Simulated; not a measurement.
# Bands by layer and vacuum level of bilayer AlCl3, part 3 of 3

How far below the vacuum do the levels of bilayer AlCl3 lie, and where along the normal do they sit?

DFT, PBEsol, plane-wave PAW, default files, scalar-relativistic.

So far, gap on the k-mesh (eV): step 2 (relaxing the atoms) 5.53; step 3 (bands by layer) 5.28.

## Step 4: Density and potential on the grid

The density, the localisation function and the potential are written on the grid, to look at the bonding.

input.yaml reads:

```yaml
crystal:
  lattice:
    - [5.8687929825, -0.0017947792, 0.0]
    - [-2.9319307909, 5.0839469047, 0.0]
    - [0.0, 0.0, 23.481368581]
  atoms:
    - { symbol: Cl, position: [0.4930597653, 0.4930597652, 0.6786483724] }
    - { symbol: Cl, position: [0.204566445, 0.8491358075, 0.6786058673] }
    - { symbol: Cl, position: [0.8491358077, 0.2045664449, 0.6786058673] }
    - { symbol: Al, position: [0.5155769853, 0.1824275693, 0.6220124435] }
    - { symbol: Al, position: [0.1824275694, 0.5155769852, 0.6220124435] }
    - { symbol: Cl, position: [0.8491566609, 0.4944678455, 0.5657658187] }
    - { symbol: Cl, position: [0.4944678457, 0.8491566608, 0.5657658187] }
    - { symbol: Cl, position: [0.2048010425, 0.2048010424, 0.5652856959] }
    - { symbol: Cl, position: [0.8185345605, 0.8185345603, 0.4347143041] }
    - { symbol: Cl, position: [0.5288677573, 0.1741789419, 0.4342341813] }
    - { symbol: Cl, position: [0.1741789421, 0.5288677572, 0.4342341813] }
    - { symbol: Al, position: [0.8409080336, 0.5077586176, 0.3779875565] }
    - { symbol: Al, position: [0.5077586177, 0.8409080334, 0.3779875565] }
    - { symbol: Cl, position: [0.1741997953, 0.8187691578, 0.3213941327] }
    - { symbol: Cl, position: [0.818769158, 0.1741997952, 0.3213941327] }
    - { symbol: Cl, position: [0.5302758377, 0.5302758376, 0.3213516276] }
kpoints:
  mp_grid: { grid: [6, 6, 1] }
scf:
  occupations: { method: fermi_dirac, width: 0.02 }
  n_extra_bands: 13
hamiltonian:
  xc: pbesol
  pseudopotentials: { kind: paw }
output:
  forces: true
  write_density: true
  write_potential: true
  elf: true
  volumetric_format: npy
```

The run is started by

```bash
> dft run input.yaml --threads 4 --pin off --max-ram 12288MiB --backend cpu --events-out ev --progress --plain --runs-dir out
```

Numbers of over 12 decimals in the logs are rounded to 6 here.

What it wrote:

```text
[...]
Crystal: 16 atoms, lattice volume = 700.481 Å³
Basis set: ecut = 420 eV, 13615 PW (Γ), exchange–correlation on 80×80×320 points (8 copies of the dense FFT grid, shifted against one another)
Bands: 61, of which v1, the nominal top of the filled ones, is band 48 counted from 1 (47 counted from 0)
Symmetry: 4 space group operations
[...]
k-points: 13 of 36
[...]
SCF iter   1: F=—  HF=-14852.461624 eV  |F-HF|=—  |Δ(HF+E_count)|=         —  Δρ=3.00e-3  dr2=8.94e-2  ethr=1.77e-3  ⟨swp⟩=13.2  Hψ=5099  notcnv=0  defer=7
[...]
SCF iter   7: F=-14852.438154 eV  HF=-14852.438153 eV  |F-HF|=2.22e-8  |Δ(HF+E_count)|=   7.51e-7  Δρ=1.41e-6  dr2=1.66e-8  ethr=1.04e-10  ⟨swp⟩=24.6  Hψ=7905  notcnv=0
SCF 1 converged in 7 iterations: F = -14852.438154 eV  dr2 = 1.66e-8
[...]
SCF converged after 7 iterations
Free energy (F): -14852.438154 eV
[...]
Internal energy: -14852.438154 eV  (E = F + TS)
E sigma→0 (E₀):  -14852.438154 eV
Fermi energy:    -0.143850 eV
[...]
--- Forces (eV/Å), atoms counted from 1 ---
  atom   1  Cl    -0.00056615    -0.00097970     0.04280028
  atom   2  Cl     0.00298380     0.00029145     0.03916290
  atom   3  Cl    -0.00123734     0.00273075     0.03916290
  atom   4  Al     0.00000450    -0.00410951     0.04256099
  atom   5  Al    -0.00356281    -0.00204804     0.04256099
  atom   6  Cl     0.00176372    -0.00054531     0.00945780
  atom   7  Cl    -0.00135312     0.00125584     0.00945780
  atom   8  Cl     0.00209949     0.00363310     0.01408559
  atom   9  Cl    -0.00209949    -0.00363310    -0.01408559
  atom  10  Cl     0.00135312    -0.00125584    -0.00945780
  atom  11  Cl    -0.00176372     0.00054531    -0.00945780
  atom  12  Al     0.00356281     0.00204804    -0.04256099
  atom  13  Al    -0.00000450     0.00410951    -0.04256099
  atom  14  Cl     0.00123734    -0.00273075    -0.03916290
  atom  15  Cl    -0.00298380    -0.00029145    -0.03916290
  atom  16  Cl     0.00056615     0.00097970    -0.04280028
  max |Σ_I F_I| component: 6.94e-18 eV/Å
--- Band table (eV; the first three rows and the last of 13) ---
  k-point 0: bands = [... 44 lower, -2.9254, -2.9224, -2.8934, -2.8870, 2.7425, 2.7553, 2.8136, 3.2361, ... 9 higher]
  k-point 1: bands = [... 44 lower, -3.0387, -2.9723, -2.9260, -2.9037, 2.7181, 2.8924, 3.0624, 3.3571, ... 9 higher]
  k-point 2: bands = [... 44 lower, -3.1100, -3.0718, -2.9970, -2.9250, 2.6449, 2.9132, 3.3123, 3.3986, ... 9 higher]
  k-point 12: bands = [... 44 lower, -3.1896, -3.1302, -2.9633, -2.7810, 2.5554, 2.7448, 3.3687, 3.4142, ... 9 higher]
```

It took 9.9 s on 4 threads of Intel Xeon 6975P-C (Granite Rapids), shared host; peak memory 1.6 GiB; 37 s of CPU time.

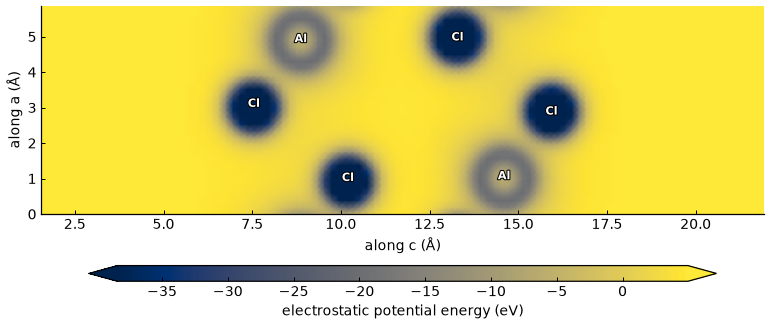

Electrostatic potential energy in the ca plane at fractional y = 0.493, with atoms of Cl and Al within 0.2 Å of it. With pseudopotentials it is smooth inside the atoms' cores, unlike the true potential. The far vacuum is left out of the map.

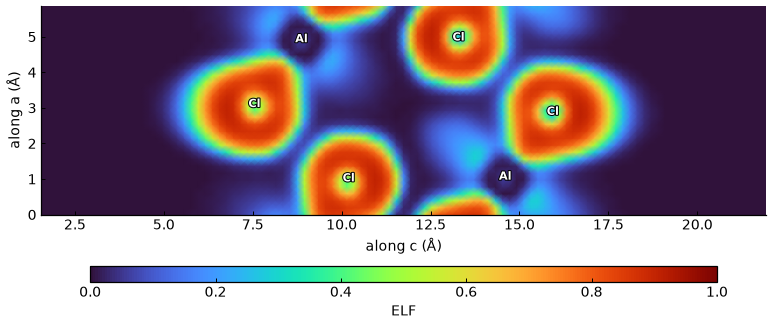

ELF in the ca plane at fractional y = 0.493, with atoms of Cl and Al within 0.2 Å of it. It is the smooth field of the valence electrons, not physical close to the nuclei. The far vacuum is left out of the map.

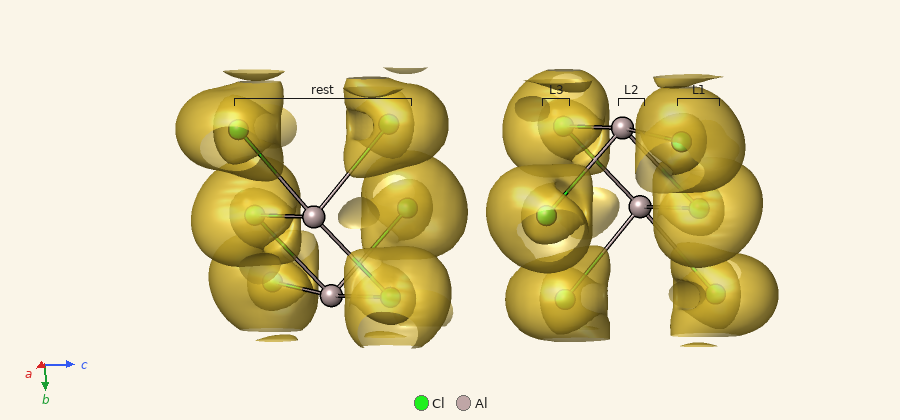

Surface of ELF = 0.83.

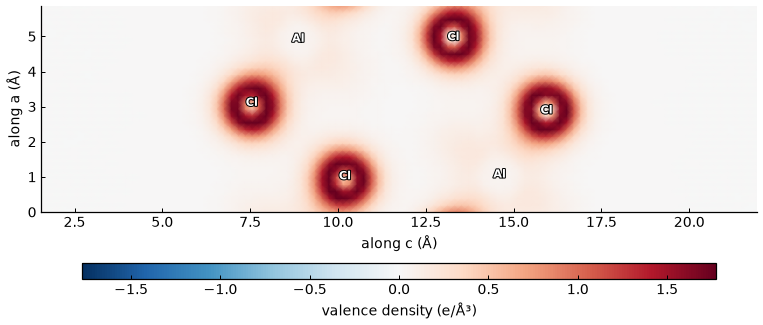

Valence density in the ca plane at fractional y = 0.493, with atoms of Cl and Al within 0.2 Å of it. It is the smooth field of the valence electrons, not physical close to the nuclei. The far vacuum is left out of the map.

## Step 5: Maps in the surface zone

Analysers record intensity over the zone at fixed energy, so the same weights are taken on a square grid of wave vectors.

input.yaml: that of step 4 with these lines changed.

```diff
@@ -26,3 +26,3 @@
   occupations: { method: fermi_dirac, width: 0.02 }
-  n_extra_bands: 13
+  n_extra_bands: 19
 hamiltonian:
@@ -32,5 +32,20 @@
   forces: true
-  write_density: true
   write_potential: true
-  elf: true
-  volumetric_format: npy
+  volumetric_format: []
+  eigenstates:
+    kpoints:
+      - [0.2894073, -0.2606455, 0.0]
+      - [0.3604883, -0.2961562, 0.0]
+      - [0.4315693, -0.3316668, 0.0]
+      - [-0.4973497, -0.3671775, 0.0]
+      - [-0.4262687, -0.4026881, 0.0]
+      - [-0.3551877, -0.4381987, 0.0]
+      # [... 213 more points ...]
+      - [-0.071081, 0.0355106, 0.0]
+      - [0.0, 0.0, 0.0]
+    e_range: [-3.0, 1.5]
+    unfold:
+      supercell_matrix: [[1, 0, 0], [0, 1, 0], [0, 0, 1]]
+      layers:
+        axis: 3
+        edges: [0.151003, 0.40611, 0.41524, 0.58476, 0.593889, 0.848995]
```

What it wrote:

```text
[...]
Crystal: 16 atoms, lattice volume = 700.481 Å³
Basis set: ecut = 420 eV, 13615 PW (Γ), exchange–correlation on 80×80×320 points (8 copies of the dense FFT grid, shifted against one another)
Bands: 67, of which v1, the nominal top of the filled ones, is band 48 counted from 1 (47 counted from 0)
Symmetry: 4 space group operations
[...]
k-points: 13 of 36
[...]
SCF iter   1: F=—  HF=-14852.461778 eV  |F-HF|=—  |Δ(HF+E_count)|=         —  Δρ=3.00e-3  dr2=8.96e-2  ethr=1.77e-3  ⟨swp⟩=12.0  Hψ=5843  notcnv=0  defer=44
[...]
SCF iter   7: F=-14852.438154 eV  HF=-14852.438153 eV  |F-HF|=2.61e-8  |Δ(HF+E_count)|=   8.42e-7  Δρ=1.52e-6  dr2=1.68e-8  ethr=1.04e-10  ⟨swp⟩=27.2  Hψ=9196  notcnv=0
SCF 1 converged in 7 iterations: F = -14852.438154 eV  dr2 = 1.68e-8
[...]
SCF converged after 7 iterations
Free energy (F): -14852.438154 eV
[...]
Internal energy: -14852.438154 eV  (E = F + TS)
E sigma→0 (E₀):  -14852.438154 eV
Fermi energy:    -0.143835 eV
[...]
--- Forces (eV/Å), atoms counted from 1 ---
  atom   1  Cl    -0.00056648    -0.00098028     0.04280304
  atom   2  Cl     0.00298425     0.00029158     0.03916591
  atom   3  Cl    -0.00123745     0.00273120     0.03916591
  atom   4  Al     0.00000382    -0.00410949     0.04254584
  atom   5  Al    -0.00356245    -0.00204861     0.04254584
  atom   6  Cl     0.00176537    -0.00054793     0.00946597
  atom   7  Cl    -0.00135621     0.00125596     0.00946597
  atom   8  Cl     0.00210149     0.00363657     0.01409545
  atom   9  Cl    -0.00210149    -0.00363657    -0.01409545
  atom  10  Cl     0.00135621    -0.00125596    -0.00946597
  atom  11  Cl    -0.00176537     0.00054793    -0.00946597
  atom  12  Al     0.00356245     0.00204861    -0.04254584
  atom  13  Al    -0.00000382     0.00410949    -0.04254584
  atom  14  Cl     0.00123745    -0.00273120    -0.03916591
  atom  15  Cl    -0.00298425    -0.00029158    -0.03916591
  atom  16  Cl     0.00056648     0.00098028    -0.04280304
  max |Σ_I F_I| component: 1.39e-17 eV/Å
--- Band table (eV; the first three rows and the last of 13) ---
  k-point 0: bands = [... 44 lower, -2.9253, -2.9224, -2.8934, -2.8870, 2.7425, 2.7553, 2.8136, 3.2361, ... 15 higher]
  k-point 1: bands = [... 44 lower, -3.0386, -2.9723, -2.9260, -2.9037, 2.7181, 2.8924, 3.0624, 3.3571, ... 15 higher]
  k-point 2: bands = [... 44 lower, -3.1100, -3.0718, -2.9970, -2.9250, 2.6449, 2.9132, 3.3123, 3.3986, ... 15 higher]
  k-point 12: bands = [... 44 lower, -3.1896, -3.1302, -2.9632, -2.7809, 2.5555, 2.7448, 3.3687, 3.4142, ... 15 higher]
```

Run time: 1.9 min. Hardware: 4 threads; peak memory 5.4 GiB; 7.6 min of CPU time.

## Step 6: What came out

```yaml
ionisation_potential: 7.74 eV
electron_affinity_kohn_sham: 2.46 eV
```

What this shows: The valence top of bilayer AlCl3 lies 7.74 eV below the vacuum and the lowest empty level 2.46 eV. At 21.2 eV the valence spectrum has its highest listed peaks within 10.8 eV at 1.0 eV (Cl 3p) and 3.1 eV (Cl 3p). At 1486.7 eV the valence spectrum has its highest listed peaks within 13 eV at 1.0 eV (Cl 3p) and 3.1 eV (Cl 3p), and the deeper Cl 3s line at 13.3 eV is higher still. The shell named is the one with most of the intensity, cross sections included, not always the one with most states there. In the main run, from 1486.7 eV towards hard X-rays the Cl 3s share grows by 30 points, as its cross section falls more slowly with photon energy than those of the shells it gains on. The affinity uses the Kohn–Sham gap, which is too small, so the true affinity is lower and the true ionisation potential usually higher.

[Logs are printed without paths, hosts, clocks, repeated set-up lines and the standing remarks that a program may print on its own settings, such as how far it seeks lower states.]

[Hosts, paths, dates, database ids (printed as entryN), source tags and the programs' standing remarks are cut or masked in the printed files.]

[Maps of the electrostatic potential energy from the program leave out the sawtooth potential of an applied field or a dipole correction, so their vacuum need not be flat; work functions include it.]
